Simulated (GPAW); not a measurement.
# O K edges of AlWO4, LiTiO2 and BaIrO3

What does the O K edge say about the empty states of the neighbours?

Each spectrum comes from a core-hole supercell calculation (GPAW, LDA, excited-electron core hole (neutral cell), supercells with 5.8 to 6.9 Å between holes, Gaussian full width 0.9 eV up to 4 eV, rising linearly to 3.5 eV at 25 eV, without spin-orbit coupling). Logs are left out.

## (1) The absorbers

| crystal | absorber's surroundings | own zero (eV) | rising edge (eV) | first and strongest maxima up to 24 eV above its own zero, eV (height) |
| --- | --- | --- | --- | --- |
| AlWO4 (Cmmm) | 1 Al at 1.89 Å and 2 W at 2.01 Å (distorted trigonal planar, site symmetry m2m) | 525.9 | 526.0 | 0.5 eV (0.79), 4.3 eV (2.38), 10.9 eV (2.13) and 20.2 eV (0.62) |
| LiTiO2 (R3m) | 3 Ti at 2.07 Å and 3 Li at 2.13 Å (octahedral, site symmetry 3m) | 526.2 | 526.2 | 0.9 eV (1.16), 2.9 eV (2.00), 5.2 eV (1.62), 7.8 eV (1.49) and 11.0 eV (2.02) |
| BaIrO3 (Pm-3m) | 2 Ir at 2.05 Å (linear, site symmetry 4/mmm) | 524.6 | 524.8 | 0.8 eV (1.04), 4.1 eV (1.80), 5.6 eV (1.84), 9.5 eV (1.36) and 11.6 eV (1.14) |

The rising edge is the photon energy at which the scaled intensity first reaches 0.6 (total-energy differences, less 8.8 eV, the free-atom term for the hole's spin); it carries a common error. In the free atom LDA prices this hole about 4 eV below PBE, which is itself good to a few eV.

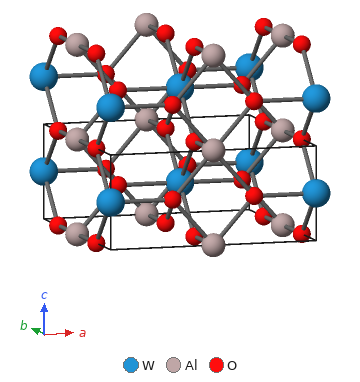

AlWO4 (Cmmm) (tungsten blue, aluminium light grey, oxygen red). 1×1×2 conventional cells are drawn. Some periodic images of atoms are drawn too.

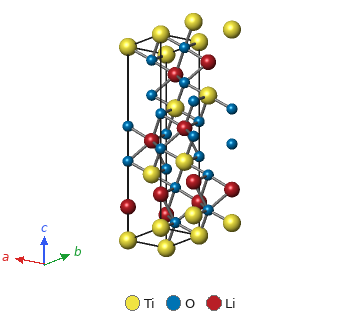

LiTiO2 (R3m) (titanium yellow, oxygen blue, lithium red). Bonds to atoms that aren't drawn are left out. 1×2×1 conventional cells are drawn. Some periodic images of atoms are drawn too.

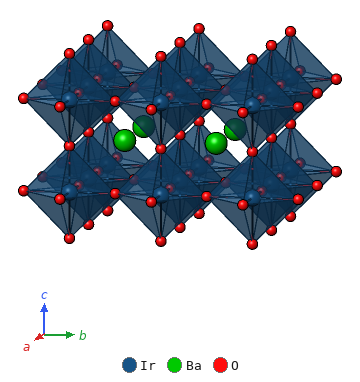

BaIrO3 (Pm-3m) (iridium blue, barium green, oxygen red). 2×2×1 cells are drawn. Some periodic images of atoms are drawn too.

## (2) The spectra

Energy from 524.6 eV, the lowest zero; each curve has a mean of 1 over its first 20 eV:

| E (eV) | AlWO4 | LiTiO2 | BaIrO3 |
| --- | --- | --- | --- |
| -2.0 | 0.00 | 0.00 | 0.00 |
| -0.5 | 0.00 | 0.00 | 0.07 |
| 1.0 | 0.27 | 0.08 | 1.00 |
| 2.5 | 0.65 | 1.16 | 0.69 |
| 4.0 | 0.24 | 1.27 | 1.78 |
| 5.5 | 2.37 | 0.63 | 1.82 |
| 7.0 | 0.81 | 1.52 | 0.77 |
| 8.5 | 1.26 | 0.95 | 1.01 |
| 10.0 | 1.81 | 1.35 | 1.28 |
| 11.5 | 2.05 | 1.60 | 1.14 |
| 13.0 | 1.77 | 1.95 | 0.96 |
| 14.5 | 0.69 | 1.11 | 0.79 |
| 16.0 | 0.53 | 0.34 | 0.85 |
| 17.5 | 0.40 | 0.21 | 0.76 |
| 19.0 | 0.45 | 0.42 | 0.50 |
| 20.5 | 0.59 | 0.45 | 0.45 |
| 22.0 | 0.61 | 0.43 | 0.47 |
| 23.5 | 0.57 | 0.53 | 0.50 |
| 25.0 | 0.51 | 0.59 | 0.58 |
| 26.5 | 0.50 | 0.60 | 0.77 |
| 28.0 | 0.55 | 0.65 | 1.03 |
| 29.5 | 0.64 | 0.93 | 1.16 |
| 31.0 | 0.87 | 1.47 | 1.14 |

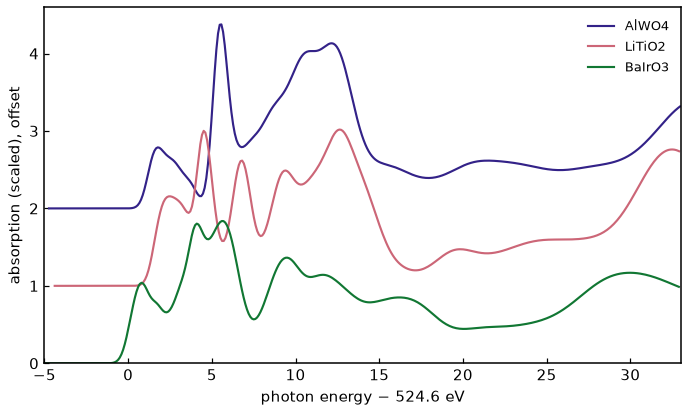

The O K edges.

## (3) Reading

After the best relative shift (up to 4 eV allowed) the most alike pair, LiTiO2 (R3m) and AlWO4 (Cmmm), differs by 39 % r.m.s., the least alike, BaIrO3 (Pm-3m) and AlWO4 (Cmmm), by 49 %. Between 0 and 20 eV on the axis shown, these two part most near 4.2 eV, where BaIrO3 (Pm-3m) is higher by 1.6. The rising edges span 1.4 eV, lowest for BaIrO3 (Pm-3m). For AlWO4 (Cmmm): a K edge sees empty p states; the first features are O p mixed into the empty d states of the W neighbours, and the broad ones above probably into the cations' higher empty bands. For LiTiO2 (R3m): a K edge sees empty p states; the first features are O p mixed into the empty d states of the Ti neighbours, and the broad ones above probably into the cations' higher empty bands. For BaIrO3 (Pm-3m): a K edge sees empty p states; the first features are O p mixed into the empty d states of the Ir neighbours, and the broad ones above probably into the cations' higher empty bands.

 Lifetime broadening is put in by hand, and intensities beyond about 20 eV depend on it. Meshes are coarse enough for small ripples in AlWO4 (Cmmm), LiTiO2 (R3m) and BaIrO3 (Pm-3m). An odd electron count makes a spin-paired run metallic (right for a metal, not for a magnetic or distorted insulator) in AlWO4 (Cmmm), LiTiO2 (R3m) and BaIrO3 (Pm-3m). No gap over 0.35 eV is found on the unit cell's mesh (right for a metal, a fault of the functional for a small-gap or correlated insulator) in AlWO4 (Cmmm), LiTiO2 (R3m) and BaIrO3 (Pm-3m). Some cells keep the holes under 6.5 Å apart, so shapes are probably not fully converged. AlWO4 (Cmmm) and LiTiO2 (R3m) have several inequivalent sites of the absorber; only the listed one is shown, while a measurement adds them all. The structures are entries of the Crystallography Open Database and the Materials Project (computed), used as given.

Wall times in the study that this comes from, which may hold more runs than are used here (GPAW, LDA, cutoff 500 eV), on shared hosts:

| run | formula | atoms | k-mesh | spectrum's k-mesh | empty bands | core hole | hardware | wall time |
| --- | --- | --- | --- | --- | --- | --- | --- | --- |
| SCF | BaIrO3 | 5 | 6×6×6 | – | – | – | 4 MPI ranks of AMD EPYC 7R32 (Zen 2) | 14 s |
| SCF | BaIrO3 | 10 | 5×5×5 | – | – | – | 4 MPI ranks of AMD EPYC 7R32 (Zen 2) | 23 s |
| core-level spectrum | BaIrO3 | 10 | 5×5×5 | 6×6×6 | 95 | XCH | 4 MPI ranks of AMD EPYC 7R32 (Zen 2) | 71 s |
| SCF | LiTiO2 | 4 | 10×10×10 | – | – | – | 4 MPI ranks of Arm Neoverse V2 | 65 s |
| SCF | LiTiO2 | 28 | 3×3×3 | – | – | – | 4 MPI ranks of Arm Neoverse V2 | 2 min |
| core-level spectrum | LiTiO2 | 28 | 3×3×3 | 4×4×4 | 198 | XCH | 4 MPI ranks of Arm Neoverse V2 | 12 min |
| SCF | AlWO4 | 6 | 6×6×9 | – | – | – | 4 MPI ranks of Arm Neoverse V2 | 13 s |
| SCF | AlWO4 | 30 | 3×3×3 | – | – | – | 4 MPI ranks of Arm Neoverse V2 | 2.4 min |
| core-level spectrum | AlWO4 | 30 | 3×3×3 | 4×3×4 | 204 | XCH | 4 MPI ranks of Arm Neoverse V2 | 14 min |

[Hosts, paths, dates, database ids (printed as entryN), source tags and the programs' standing remarks are cut or masked in the printed files.]
